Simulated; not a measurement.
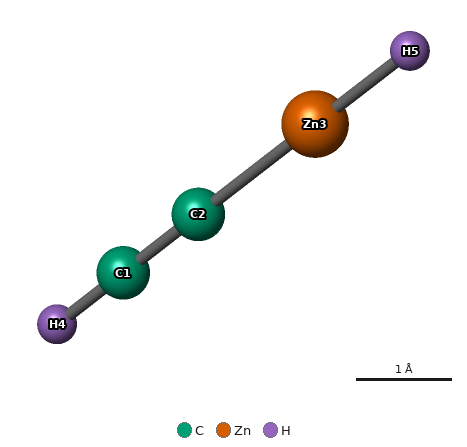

**Figure 1.** The structure as given in the input (ball-and-stick view, seen at an oblique angle; atoms are numbered from 1 in the order of the input). Sticks mark near contacts. Bond lengths as drawn: C–C 1.21 Å, C–H 1.07 Å, C–Zn 1.88 Å and H–Zn 1.53 Å.

Molecular dynamics of C$_{2}$H$_{2}$Zn

The run: molecular dynamics of C$_{2}$H$_{2}$Zn, SMILES C#[C][ZnH]. Method and program: RKS revPBE-d4/6-31G*.

The geometry comes from this level: PBE0-D4/def2-TZVP. Figures and captions count atoms from 1; the log counts them from 0 in places.

### Input file
```yaml
crystal:
  periodic: [false, false, false]
  atoms:
    - {symbol: C, position_ang: [-1.281064, 0.630996, 0.655813]}
    - {symbol: C, position_ang: [-0.294314, 0.142576, 0.152678]}
    - {symbol: Zn, position_ang: [1.239995, -0.612042, -0.633672]}
    - {symbol: H, position_ang: [-2.150342, 1.061492, 1.098820]}
    - {symbol: H, position_ang: [2.485705, -1.223023, -1.273639]}
basis:
  gaussian: {orbitals: "6-31G*"}
hamiltonian: {xc: {name: revPBE}, dispersion: d4}
md: {timestep: 1 fs, n_steps: 20, ensemble: nvt_nose_hoover, temperature: 300, initial_velocities: maxwell_boltzmann, seed: 30}
```

Machine: 2 threads of Arm Neoverse V1, 23 GiB of memory available, shared host.

Launched with:
```bash
dft run in.yaml --threads 2 --pin off --events-out ev --progress --plain --max-ram 4352MiB
```

### What the program printed
```
Functional definition: revPBE
  name "revPBE"
  cite "Zhang & Yang, Phys. Rev. Lett. 80, 890 (1998) doi:10.1103/PhysRevLett.80.890"
  cite "Perdew, Burke & Ernzerhof, Phys. Rev. Lett. 77, 3865 (1996) doi:10.1103/PhysRevLett.77.3865"
  parameter kappa = 1.245
  parameter beta = 0.06672455060314922
  exchange = pbe_x(kappa = kappa, mu = beta*pi^2/3)
  correlation = pbe_c(beta = beta)
796 factors; their error is unknown
mean field evaluation 1: about -50500.3423 eV, gradient 7.9e1 eV
mean field evaluation 2: about -50401.8231 eV, gradient 1.9e2 eV
mean field evaluation 4: about -50508.3487 eV, gradient 3.3e1 eV
mean field evaluation 8: about -50511.1451 eV, gradient 9.8e-2 eV
mean field -50511.12072860 eV, -1856.2494491088 hartree, gradient 5.5e-5 eV, S^2 0.000000; 0 other end points of the search recorded, 0 dependent functions left out
the calculation of the forces begins
reference -50511.12077779 eV, -1856.2494509163 hartree; 22, 22 occupied and 48, 48 virtual orbitals, 796 factors
md step     0: t =     0.00 fs  T =   300.0 K  F+E_penalty+E_count = -50511.34462711 eV  E_kin = 0.116334 eV  conserved = -50511.22829311 eV  (24 SCF iters)
these checks for a lower state are left out or cut short: starts, cluster_reference, orbital_swaps, neighbouring_geometries, increment
796 factors; their error is unknown
mean field evaluation 16: about -50511.1118 eV, gradient 1.7e0 eV
mean field -50511.09467125 eV, -1856.2484915190 hartree, gradient 2.7e-5 eV, S^2 0.000000; 0 other end points of the search recorded, 0 dependent functions left out
[... from here on the field's lines of each further geometry are left out, up to the last ...]
md step     1: t =     1.00 fs  T =   241.0 K  F+E_penalty+E_count = -50511.31852815 eV  E_kin = 0.093453 eV  conserved = -50511.22507568 eV  (26 SCF iters, 3 dispersion substeps)
md step     2: t =     2.00 fs  T =   165.5 K  F+E_penalty+E_count = -50511.28603350 eV  E_kin = 0.064182 eV  conserved = -50511.22185529 eV  (28 SCF iters, 3 dispersion substeps)
md step     3: t =     3.00 fs  T =   186.6 K  F+E_penalty+E_count = -50511.29456418 eV  E_kin = 0.072357 eV  conserved = -50511.22222014 eV  (28 SCF iters, 3 dispersion substeps)
md step     4: t =     4.00 fs  T =   293.1 K  F+E_penalty+E_count = -50511.33916594 eV  E_kin = 0.113663 eV  conserved = -50511.22553428 eV  (28 SCF iters, 3 dispersion substeps)
md step     5: t =     5.00 fs  T =   364.3 K  F+E_penalty+E_count = -50511.36982685 eV  E_kin = 0.141283 eV  conserved = -50511.22860043 eV  (28 SCF iters, 3 dispersion substeps)
md step     6: t =     6.00 fs  T =   300.5 K  F+E_penalty+E_count = -50511.34344779 eV  E_kin = 0.116516 eV  conserved = -50511.22701110 eV  (28 SCF iters, 3 dispersion substeps)
md step     7: t =     7.00 fs  T =   169.6 K  F+E_penalty+E_count = -50511.28731716 eV  E_kin = 0.065760 eV  conserved = -50511.22165177 eV  (28 SCF iters, 3 dispersion substeps)
md step     8: t =     8.00 fs  T =   142.4 K  F+E_penalty+E_count = -50511.27672469 eV  E_kin = 0.055233 eV  conserved = -50511.22160164 eV  (28 SCF iters, 3 dispersion substeps)
md step     9: t =     9.00 fs  T =   225.6 K  F+E_penalty+E_count = -50511.31351780 eV  E_kin = 0.087471 eV  conserved = -50511.22618264 eV  (28 SCF iters, 3 dispersion substeps)
md step    10: t =    10.00 fs  T =   274.1 K  F+E_penalty+E_count = -50511.33323641 eV  E_kin = 0.106281 eV  conserved = -50511.22713061 eV  (28 SCF iters, 3 dispersion substeps)
md step    11: t =    11.00 fs  T =   237.6 K  F+E_penalty+E_count = -50511.31663941 eV  E_kin = 0.092125 eV  conserved = -50511.22473226 eV  (28 SCF iters, 3 dispersion substeps)
md step    12: t =    12.00 fs  T =   190.9 K  F+E_penalty+E_count = -50511.29645704 eV  E_kin = 0.074025 eV  conserved = -50511.22268836 eV  (28 SCF iters, 3 dispersion substeps)
md step    13: t =    13.00 fs  T =   209.1 K  F+E_penalty+E_count = -50511.30369278 eV  E_kin = 0.081090 eV  conserved = -50511.22290124 eV  (28 SCF iters, 3 dispersion substeps)
md step    14: t =    14.00 fs  T =   282.0 K  F+E_penalty+E_count = -50511.33464490 eV  E_kin = 0.109356 eV  conserved = -50511.22564491 eV  (28 SCF iters, 3 dispersion substeps)
md step    15: t =    15.00 fs  T =   310.0 K  F+E_penalty+E_count = -50511.34828004 eV  E_kin = 0.120212 eV  conserved = -50511.22849365 eV  (28 SCF iters, 3 dispersion substeps)
md step    16: t =    16.00 fs  T =   215.0 K  F+E_penalty+E_count = -50511.30880072 eV  E_kin = 0.083371 eV  conserved = -50511.22591903 eV  (28 SCF iters, 3 dispersion substeps)
md step    17: t =    17.00 fs  T =   105.0 K  F+E_penalty+E_count = -50511.26021911 eV  E_kin = 0.040729 eV  conserved = -50511.22002043 eV  (26 SCF iters, 3 dispersion substeps)
md step    18: t =    18.00 fs  T =   155.1 K  F+E_penalty+E_count = -50511.28229446 eV  E_kin = 0.060131 eV  conserved = -50511.22273381 eV  (28 SCF iters, 3 dispersion substeps)
md step    19: t =    19.00 fs  T =   287.6 K  F+E_penalty+E_count = -50511.33924105 eV  E_kin = 0.111533 eV  conserved = -50511.22835506 eV  (28 SCF iters, 3 dispersion substeps)
the calculation of the forces begins
reference -50511.12419762 eV, -1856.2495765930 hartree; 22, 22 occupied and 48, 48 virtual orbitals, 796 factors
796 factors; their error is unknown
mean field -50511.12414865 eV, -1856.2495747931 hartree, gradient 1.4e-5 eV, S^2 0.000000; 1 other end points of the search recorded, 0 dependent functions left out
the calculation of the forces begins
reference -50511.12419762 eV, -1856.2495765930 hartree; 22, 22 occupied and 48, 48 virtual orbitals, 796 factors
md step    20: t =    20.00 fs  T =   316.2 K  F+E_penalty+E_count = -50511.34937759 eV  E_kin = 0.122606 eV  conserved = -50511.22752431 eV  (26 SCF iters, 3 dispersion substeps)
```

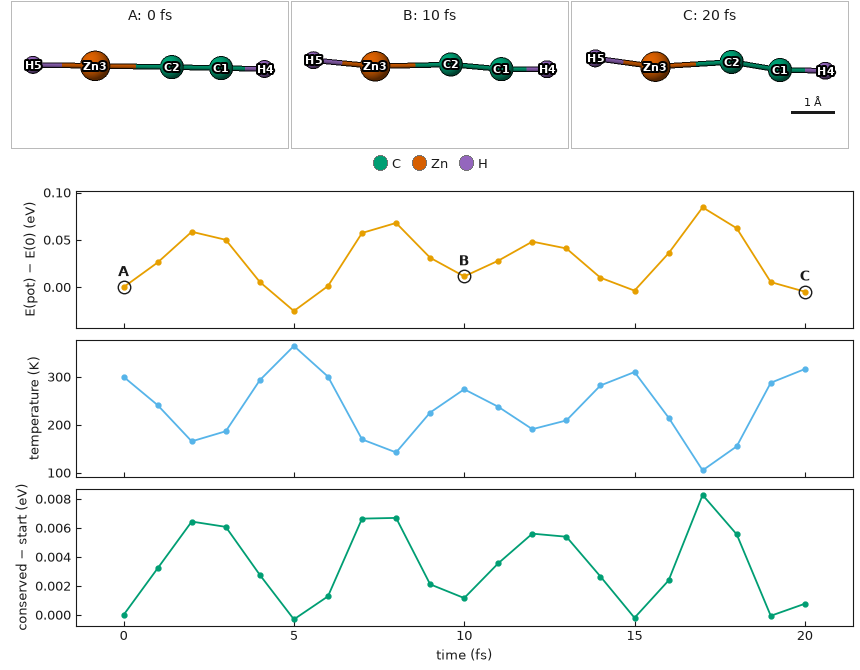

**Figure 2.** Frames of the molecular dynamics (ball-and-stick, seen at a tilt) above the curves, on which the letters mark them. The trajectory kept here has 21 frames over 20 fs. The temperature starts at 300 K, ranges from 105 to 364 K and averages 235 K over the second half. The potential energy ends 0.005 eV below its first value. The conserved quantity stays within 0.0086 eV. After an unweighted best fit of the last frame on the first, the root-mean-square displacement is 0.07 Å.

```
Total energy: -50511.34942657 eV, -1856.2578536040 hartree
Atom 0 at    -1.271458     0.658310     0.598433 Å, force    -1.364859     0.811366     0.851070 eV/Å
Atom 1 at    -0.271385     0.056739     0.237317 Å, force     1.071096    -0.538342    -0.606314 eV/Å
Atom 2 at     1.233684    -0.600890    -0.641125 Å, force    -0.322977    -0.005303     0.359276 eV/Å
Atom 3 at    -2.125575     1.127622     1.096282 Å, force     0.443143    -0.257031    -0.414712 eV/Å
Atom 4 at     2.482623    -1.315110    -1.112503 Å, force     0.173597    -0.010690    -0.189319 eV/Å
Dipole moment:    -0.065924     0.100334    -0.037197 e Å
```

### Trajectory as extended XYZ (Å, eV, eV/Å), 21 frames, from step=0 to step=20
```
5
Properties=species:S:1:pos:R:3:forces:R:3 step=0 time_fs=0.0 energy=-50511.34463 temperature=300.0
C    -1.2811    0.6310    0.6558   -1.4234   0.7081   0.7228
C    -0.2943    0.1426    0.1527    2.1812  -1.0813  -1.1108
Zn    1.2400   -0.6120   -0.6337   -0.4559   0.2263   0.2318
H    -2.1503    1.0615    1.0988   -0.3189   0.1562   0.1640
H     2.4857   -1.2230   -1.2736    0.0170  -0.0094  -0.0078
5
Properties=species:S:1:pos:R:3:forces:R:3 step=1 time_fs=1.0 energy=-50511.31853 temperature=241.0
C    -1.2787    0.6309    0.6510   -3.0212   1.5317   1.5409
C    -0.2952    0.1393    0.1581    2.7224  -1.3656  -1.3601
Zn    1.2401   -0.6116   -0.6343   -0.5483   0.2649   0.2757
H    -2.1714    1.0793    1.1182    0.7619  -0.3917  -0.4117
H     2.4819   -1.2288   -1.2608    0.0852  -0.0393  -0.0448
5
Properties=species:S:1:pos:R:3:forces:R:3 step=2 time_fs=2.0 energy=-50511.28603 temperature=165.5
C    -1.2787    0.6321    0.6475   -3.6144   1.8642   1.8609
C    -0.2938    0.1349    0.1624    2.7137  -1.3774  -1.3300
Zn    1.2401   -0.6111   -0.6349   -0.5948   0.2815   0.2962
H    -2.1852    1.0934    1.1337    1.3542  -0.7045  -0.7522
H     2.4790   -1.2349   -1.2483    0.1413  -0.0639  -0.0749
5
Properties=species:S:1:pos:R:3:forces:R:3 step=3 time_fs=3.0 energy=-50511.29456 temperature=186.6
C    -1.2816    0.6347    0.6455   -3.1312   1.6519   1.6405
C    -0.2903    0.1294    0.1657    2.1000  -1.0811  -1.0061
Zn    1.2400   -0.6106   -0.6354   -0.5871   0.2719   0.2891
H    -2.1860    1.1007    1.1419    1.4412  -0.7640  -0.8291
H     2.4774   -1.2416   -1.2366    0.1771  -0.0787  -0.0944
5
Properties=species:S:1:pos:R:3:forces:R:3 step=4 time_fs=4.0 energy=-50511.33917 temperature=293.1
C    -1.2870    0.6387    0.6447   -1.7463   0.9677   0.9616
C    -0.2851    0.1230    0.1681    1.0322  -0.5462  -0.4739
Zn    1.2399   -0.6101   -0.6359   -0.5259   0.2361   0.2547
H    -2.1731    1.1007    1.1422    1.0532  -0.5772  -0.6412
H     2.4775   -1.2490   -1.2258    0.1869  -0.0803  -0.1012
5
Properties=species:S:1:pos:R:3:forces:R:3 step=5 time_fs=5.0 energy=-50511.36983 temperature=364.3
C    -1.2938    0.6434    0.6448    0.2391  -0.0462  -0.0375
C    -0.2791    0.1162    0.1702   -0.2131   0.0902   0.1262
Zn    1.2396   -0.6095   -0.6363   -0.4220   0.1785   0.1995
H    -2.1500    1.0952    1.1364    0.2266  -0.1549  -0.1926
H     2.4794   -1.2573   -1.2159    0.1695  -0.0676  -0.0955
5
Properties=species:S:1:pos:R:3:forces:R:3 step=6 time_fs=6.0 energy=-50511.34345 temperature=300.5
C    -1.3005    0.6482    0.6448    2.3573  -1.1537  -1.1293
C    -0.2733    0.1095    0.1723   -1.3477   0.6804   0.6558
Zn    1.2393   -0.6089   -0.6367   -0.2936   0.1077   0.1341
H    -2.1248    1.0882    1.1287   -0.8440   0.4073   0.4190
H     2.4829   -1.2662   -1.2070    0.1279  -0.0418  -0.0796
5
Properties=species:S:1:pos:R:3:forces:R:3 step=7 time_fs=7.0 energy=-50511.28732 temperature=169.6
C    -1.3052    0.6520    0.6439    3.8744  -1.9648  -1.9154
C    -0.2685    0.1033    0.1750   -2.1505   1.1072   1.0145
Zn    1.2390   -0.6082   -0.6371   -0.1634   0.0341   0.0718
H    -2.1077    1.0851    1.1251   -1.6297   0.8294   0.8864
H     2.4876   -1.2755   -1.1988    0.0692  -0.0060  -0.0573
5
Properties=species:S:1:pos:R:3:forces:R:3 step=8 time_fs=8.0 energy=-50511.27673 temperature=142.4
C    -1.3069    0.6542    0.6415    4.1075  -2.0996  -1.9920
C    -0.2654    0.0980    0.1785   -2.5047   1.3052   1.1549
Zn    1.2386   -0.6076   -0.6375   -0.0525  -0.0319   0.0247
H    -2.1061    1.0899    1.1299   -1.5526   0.7914   0.8455
H     2.4930   -1.2848   -1.1912    0.0023   0.0349  -0.0331
5
Properties=species:S:1:pos:R:3:forces:R:3 step=9 time_fs=9.0 energy=-50511.31352 temperature=225.6
C    -1.3052    0.6547    0.6374    3.1206  -1.5741  -1.3796
C    -0.2644    0.0938    0.1829   -2.4025   1.2650   1.0817
Zn    1.2383   -0.6070   -0.6379    0.0241  -0.0828   0.0007
H    -2.1194    1.1023    1.1428   -0.6785   0.3160   0.3083
H     2.4985   -1.2938   -1.1839   -0.0637   0.0760  -0.0111
5
Properties=species:S:1:pos:R:3:forces:R:3 step=10 time_fs=10.0 energy=-50511.33324 temperature=274.1
C    -1.3011    0.6540    0.6323    1.6028  -0.7535  -0.4874
C    -0.2653    0.0905    0.1882   -1.9172   1.0202   0.8363
Zn    1.2379   -0.6063   -0.6383    0.0602  -0.1150   0.0019
H    -2.1392    1.1178    1.1587    0.3751  -0.2643  -0.3564
H     2.5033   -1.3021   -1.1766   -0.1208   0.1126   0.0056
5
Properties=species:S:1:pos:R:3:forces:R:3 step=11 time_fs=11.0 energy=-50511.31664 temperature=237.6
C    -1.2956    0.6526    0.6268    0.1309   0.0479   0.3340
C    -0.2677    0.0881    0.1942   -1.1666   0.6294   0.4776
Zn    1.2375   -0.6057   -0.6387    0.0570  -0.1284   0.0261
H    -2.1555    1.1307    1.1711    1.1416  -0.6901  -0.8526
H     2.5069   -1.3093   -1.1694   -0.1629   0.1413   0.0148
5
Properties=species:S:1:pos:R:3:forces:R:3 step=12 time_fs=12.0 energy=-50511.29646 temperature=190.9
C    -1.2900    0.6513    0.6215   -1.0254   0.6810   0.9293
C    -0.2711    0.0862    0.2006   -0.2938   0.1666   0.0729
Zn    1.2372   -0.6052   -0.6391    0.0214  -0.1256   0.0680
H    -2.1608    1.1370    1.1755    1.4837  -0.8814  -1.0857
H     2.5090   -1.3152   -1.1620   -0.1859   0.1594   0.0155
5
Properties=species:S:1:pos:R:3:forces:R:3 step=13 time_fs=13.0 energy=-50511.30369 temperature=209.1
C    -1.2853    0.6505    0.6170   -1.7094   1.0576   1.2245
C    -0.2747    0.0844    0.2070    0.5432  -0.2833  -0.3086
Zn    1.2368   -0.6046   -0.6394   -0.0370  -0.1105   0.1206
H    -2.1519    1.1349    1.1694    1.3906  -0.8294  -1.0438
H     2.5094   -1.3195   -1.1544   -0.1876   0.1655   0.0072
5
Properties=species:S:1:pos:R:3:forces:R:3 step=14 time_fs=14.0 energy=-50511.33465 temperature=282.0
C    -1.2819    0.6506    0.6134   -1.7608   1.0857   1.1486
C    -0.2779    0.0824    0.2132    1.1998  -0.6395  -0.6073
Zn    1.2365   -0.6040   -0.6398   -0.1073  -0.0876   0.1773
H    -2.1296    1.1248    1.1533    0.8361  -0.5180  -0.7090
H     2.5079   -1.3223   -1.1468   -0.1678   0.1594  -0.0096
5
Properties=species:S:1:pos:R:3:forces:R:3 step=15 time_fs=15.0 energy=-50511.34828 temperature=310.0
C    -1.2800    0.6516    0.6108   -1.0885   0.7106   0.6671
C    -0.2801    0.0799    0.2189    1.5904  -0.8517  -0.7907
Zn    1.2361   -0.6035   -0.6401   -0.1801  -0.0612   0.2322
H    -2.0994    1.1098    1.1304   -0.1934   0.0605  -0.0746
H     2.5048   -1.3235   -1.1392   -0.1284   0.1419  -0.0340
5
Properties=species:S:1:pos:R:3:forces:R:3 step=16 time_fs=16.0 energy=-50511.30880 temperature=215.0
C    -1.2789    0.6531    0.6087    0.0652   0.0648  -0.0628
C    -0.2810    0.0767    0.2239    1.7274  -0.9233  -0.8655
Zn    1.2357   -0.6030   -0.6404   -0.2473  -0.0350   0.2814
H    -2.0710    1.0953    1.1068   -1.4723   0.7786   0.7112
H     2.5005   -1.3234   -1.1320   -0.0729   0.1149  -0.0642
5
Properties=species:S:1:pos:R:3:forces:R:3 step=17 time_fs=17.0 energy=-50511.26022 temperature=105.0
C    -1.2778    0.6547    0.6066    0.9032  -0.4063  -0.5615
C    -0.2806    0.0727    0.2283    1.7059  -0.9064  -0.8693
Zn    1.2353   -0.6025   -0.6407   -0.3025  -0.0123   0.3220
H    -2.0567    1.0883    1.0900   -2.2997   1.2436   1.2068
H     2.4955   -1.3222   -1.1254   -0.0068   0.0815  -0.0981
5
Properties=species:S:1:pos:R:3:forces:R:3 step=18 time_fs=18.0 energy=-50511.28229 temperature=155.1
C    -1.2759    0.6560    0.6040    0.6527  -0.2732  -0.3867
C    -0.2788    0.0681    0.2319    1.6111  -0.8495  -0.8342
Zn    1.2348   -0.6019   -0.6409   -0.3389   0.0030   0.3512
H    -2.0644    1.0932    1.0848   -1.9872   1.0737   1.0025
H     2.4904   -1.3201   -1.1197    0.0624   0.0460  -0.1327
5
Properties=species:S:1:pos:R:3:forces:R:3 step=19 time_fs=19.0 energy=-50511.33924 temperature=287.6
C    -1.2735    0.6570    0.6011   -0.4054   0.3023   0.2631
C    -0.2757    0.0627    0.2349    1.4269  -0.7433  -0.7555
Zn    1.2343   -0.6014   -0.6410   -0.3484   0.0067   0.3650
H    -2.0912    1.1084    1.0891   -0.7987   0.4208   0.2919
H     2.4859   -1.3177   -1.1153    0.1256   0.0135  -0.1644
5
Properties=species:S:1:pos:R:3:forces:R:3 step=20 time_fs=20.0 energy=-50511.34938 temperature=316.2
C    -1.2715    0.6583    0.5984   -1.3649   0.8114   0.8511
C    -0.2714    0.0567    0.2373    1.0711  -0.5383  -0.6063
Zn    1.2337   -0.6009   -0.6411   -0.3230  -0.0053   0.3593
H    -2.1256    1.1276    1.0963    0.4431  -0.2570  -0.4147
H     2.4826   -1.3151   -1.1125    0.1736  -0.0107  -0.1893
```

### Summary

| quantity | value |
| --- | --- |
| outcome | finished |
| mean temperature over the second half | 235 K |
| trajectory | 20 steps, 20 fs |
| ensemble | nvt_nose_hoover |
| temperature in the input | 300 K |
| time step | 1 fs |
| potential energy (last step) | −50511.3494 eV |
| mean-field energy (last step) | −50511.1242 eV |
| dispersion energy (last step) | −0.2252 eV |
| SCF solution under orbital rotations (last step) | stable |
| largest force (length of the vector) (last step) | 1.802 eV/Å |
| dipole moment (last step) | 0.60 D |
| wall time | 22 s (CPU time 39 s) |
| peak memory | 0.32 GiB |

### Notes

So short a trajectory is not equilibrated.
